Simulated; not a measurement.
# Sc_Zn (+1) in a 54-atom cell of ZnS (F-43m), part 2 of 2

Wanted: the geometry of Sc_Zn at charge +1 in ZnS (F-43m), and the states that it brings. We take a cell of 54 host atoms with 1 Zn taken out and 1 Sc put in.

Plane-wave PAW DFT, r2SCAN; relaxation and single points of a defect supercell at fixed charge in a uniform background.

So far: The starting structure; Geometry, r2SCAN.

## 3. Single point on the relaxed structure

Level of this step: plane-wave PAW DFT, r2SCAN; single point of a charged defect supercell on the structure relaxed with r2SCAN; PAW set soft_1.

The relaxed structure is kept and the sampling changed to a 2×2×2 shifted mesh. This run also reports how far each state near the gap is spread.

The sampling is now a 2×2×2 shifted mesh.

The input, qp1.point/input.yaml:

```yaml
crystal:
  checkpoint: "../qp1.relax.run"
  host: checkpoint
total_charge: 1
basis:
  ecutwfc: 500
  xc_grid: 2
hamiltonian:
  xc: r2scan
  pseudopotentials: { kind: paw, paw: { folder: soft_1 } }
kpoints:
  mp_grid: { grid: [2, 2, 2], shift: [0.5, 0.5, 0.5] }
scf:
  occupations: { method: fermi_dirac, width: 0.01 }
  max_iter: 80
output:
  forces: true
  eigenvalues: true
  charged_corrections:
    epsilon: 6.09
    static_epsilon: 9.21
    defect_position: [0.666667, 0.333333, 0.666667]
  eigenstates: { localisation: true }
  populations: true
checkpoint:
  read: "../qp1.relax.run"
  write: "../qp1.point.run"
  compress: false
  write_wavefunctions: false
  write_every: 100000
```

The run is started by

```console
$ dft run input.yaml --threads 4 --pin off --max-ram 15073MiB --backend cpu --events-out ev --progress --plain --runs-dir out
```

Numbers of over 12 decimals in the logs are rounded to 6 here.

Log:

```text
[...]
crystal.checkpoint: the structure is that of <dir>, a `relax` run, at its step 4: its result, under r2scan at a charge of 1 e; 54 atoms read, 0 with a starting moment; crystal.structure_sha256 for this input is
[...]
Crystal: 54 atoms, lattice volume = 1057.178 Å³
Basis set: ecut = 500 eV, 26813 PW (Γ), exchange–correlation on 180×180×180 points (8 copies of the dense FFT grid, shifted against one another)
Bands: 296, of which v1, the nominal top of the filled ones, is band 242 counted from 1 (241 counted from 0)
Symmetry: 1 space group operations
[...]
k-points: 4 of 8 (time reversal used)
[...]
Stability of the state it starts from, as read at its close in the unpolarized treatment: not read negative (Ritz values of 1 − χ₀K, real part plus size of imaginary part, from 1.0 to 1.1, by its mixing steps under no symmetry)
[...]
SCF iter   8: F=-113127.059398 eV  HF=-113127.059398 eV  |F-HF|=6.37e-9  |Δ(HF+E_count)|=   2.12e-7  Δρ=1.89e-6  dr2=2.99e-8  dr2_τ=7.33e-10  ethr=2.07e-11  ⟨swp⟩=15.8  Hψ=8410  notcnv=0
SCF 1 converged in 8 iterations: F = -113127.059398 eV  dr2 = 2.99e-8
[...]
SCF converged after 8 iterations
Free energy (F): -113127.059398 eV
[...]
Internal energy: -113127.059398 eV  (E = F + TS)
E sigma→0 (E₀):  -113127.059398 eV
Fermi energy:    6.987652 eV
[...]
--- Forces (eV/Å), atoms counted from 1 ---
  atom   1  Zn     0.03019338     0.02607485     0.02564263
  atom   2  S     -0.03610413     0.01226336    -0.02715368
  [... 19 atoms left out ...]
  atom  22  S     -0.02936869    -0.03469307    -0.03252344
  [... 1 atom left out ...]
  atom  24  S      0.02236184     0.01927451     0.01846773
  [... 3 atoms left out ...]
  atom  28  S      0.02255688     0.01431827     0.02338443
  atom  29  Zn     0.01923774     0.03328502     0.03516677
  [... 5 atoms left out ...]
  atom  35  Zn     0.02669455     0.02703098     0.00782229
  [... 4 atoms left out ...]
  atom  40  S      0.01375932     0.01874621     0.02495969
  [... 2 atoms left out ...]
  atom  43  Zn     0.01310811     0.01759164     0.01697211
  [... 1 atom left out ...]
  atom  45  Zn     0.02571692     0.03257477     0.02785631
  [... 1 atom left out ...]
  atom  47  Sc    -0.06649117    -0.06665345    -0.07184300
  [... 5 atoms left out ...]
  atom  53  Zn     0.01295408     0.02730517     0.01007660
  [... 1 atom left out ...]
  max |Σ_I F_I| component: 1.00e-3 eV/Å
--- Charged-cell corrections in eV (Makov–Payne, q = +1.000 e, ε = 6.090 of the electrons, 9.210 with the ions) ---
[...]
E_corr1          = +0.335193  (monopole, q²α_M/2εL)
  F Makov-Payne    = n/a  (the rows are of the electrons' constant alone; dft place-levels tells what screens the charge)
[...]
--- Band table (eV) ---
[...]
[... further k-points left out ...]
--- Löwdin populations: 54 sites ---
  site symbol       q [e]
     0     Zn     10.6706
     1      S      7.1189
  [... 19 atoms left out ...]
    21      S      6.9375
  [... 1 atom left out ...]
    23      S      6.9373
  [... 3 atoms left out ...]
    27      S      6.9374
    28     Zn     10.6695
  [... 5 atoms left out ...]
    34     Zn     10.6690
  [... 4 atoms left out ...]
    39      S      6.9372
  [... 2 atoms left out ...]
    42     Zn     10.6700
  [... 1 atom left out ...]
    44     Zn     10.6693
  [... 1 atom left out ...]
    46     Sc     10.0899
  [... 5 atoms left out ...]
    52     Zn     10.6699
  [... 1 atom left out ...]
  spilling = 0.010175 (of n_electrons = 484.000000)
```

Elapsed: 2.9 min, on 4 threads of Arm Neoverse V2, shared host; peak memory 7.1 GiB.

Under r2SCAN at a 2×2×2 shifted mesh the largest force component on this structure is 0.07 eV/Å.

States next to the filling edge at the first k-point, on the run's own zero (eigenstates.tsv). The participation number counts the atoms that a state is spread over, of 54; bands count from 0.

```tsv
spin	band	energy (eV)	occupation	participation	largest share on	share
both	236	4.994	2.00	36.2	S10	0.04
both	237	5.117	2.00	39.1	S14	0.05
both	238	5.172	2.00	40.7	S2	0.04
both	239	5.173	2.00	40.7	S54	0.04
both	240	5.583	2.00	36.8	S8	0.04
both	241	5.584	2.00	36.8	S18	0.04
both	242	8.394	0.00	2.1	Sc47	0.68
both	243	8.394	0.00	2.1	Sc47	0.68
both	244	8.800	0.00	8.0	Sc47	0.34
both	245	8.920	0.00	15.5	Sc47	0.23
both	246	8.969	0.00	3.0	Sc47	0.57
```

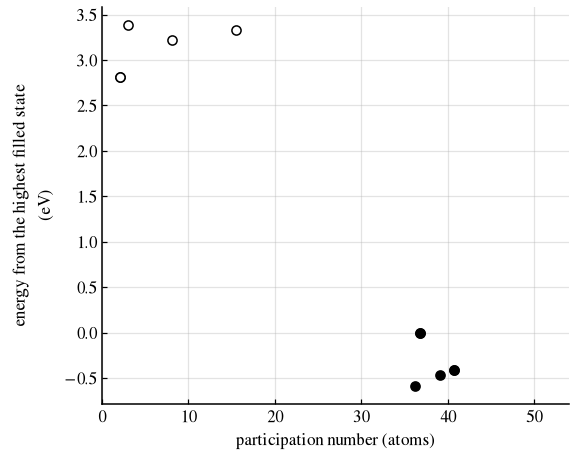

States next to the filling edge at the first k-point: energy against spread. Filled marks are occupied, open marks empty.

Under r2SCAN at the first k-point of a 2×2×2 shifted mesh, the highest filled state is spread over 37 of 54 atoms, and the lowest empty one, 2.81 eV above it, is spread over 2 of 54 atoms.

Löwdin populations of the atoms near the centre, and their excess over far atoms of the same element, which can also hold differences between inequivalent host sites (the log counts sites from 0):

```tsv
atom	distance from the centre (Å)	electrons	excess
Sc47	0.04	10.090	-
S22	2.40	6.937	-0.184
S28	2.44	6.937	-0.185
S24	2.45	6.937	-0.185
S40	2.45	6.937	-0.185
Zn53	3.86	10.670	-0.001
Zn29	3.86	10.670	-0.001
Zn45	3.86	10.669	-0.002
```

## 4. Outcome

```json
{"charge": "+1", "total moment": "none, the run has no spin polarisation", "energy gained in the first finished relaxation of this state as set up": "0.86 eV, from the randomly displaced start", "largest displacement from the ideal sites": "0.12 Å", "neighbours of Sc47": "S 2.43, S 2.43, S 2.43, S 2.44, Zn 3.83, Zn 3.83, Zn 3.83, Zn 3.87, Zn 3.87, Zn 3.87, Zn 3.87, Zn 3.87, Zn 3.88 Å", "correction by place-levels, image charge and alignment (r2SCAN)": "0.29 eV", "move of Sc47 off its site": "0.05 Å", "highest filled state at the first k-point": "spread over 37 of 54 atoms", "lowest empty state at the first k-point": "2.81 eV above it, spread over 2 of 54 atoms"}
```

At charge +1 the cell relaxes by 0.86 eV from its start (a figure that depends in part on that start) in its first finished relaxation; after the last one (r2SCAN) atoms stand up to 0.12 Å from the ideal sites; at the first k-point the highest filled state is spread over 37 of 54 atoms and the lowest empty one lies 2.81 eV above it. place-levels (r2SCAN) holds charge +1 at 0 μB, and puts (+1/0) at 2.69 eV above the valence top, with a gap of 2.70 eV. The energy fell by 0.865 eV from the randomly displaced start; against the sites as typed, S28 ends farthest off, by 0.12 Å, once the mean shift is taken out. Against a neutral run at the same places, place-levels reads the difference in charge as narrow (1.32 Å where it is widest against the cell, wide from 1.62 Å); the carrier so read can be that of either run. Limits: r2SCAN makes the gap too small and tends to spread out bound carriers.

[Logs are printed without paths, hosts, clocks, repeated set-up lines and the standing remarks that a program may print on its own settings, such as how far it seeks lower states.]

[Hosts, paths, dates, database ids (printed as entryN), source tags and the programs' standing remarks are cut or masked in the printed files.]

[A defect's name tells the site on which it was built; relaxed atoms can leave that site.]

[For some hosts the program warned that the k-mesh of the response run may be too coarse for force constants and the static dielectric constant; such warnings are not shown here.]
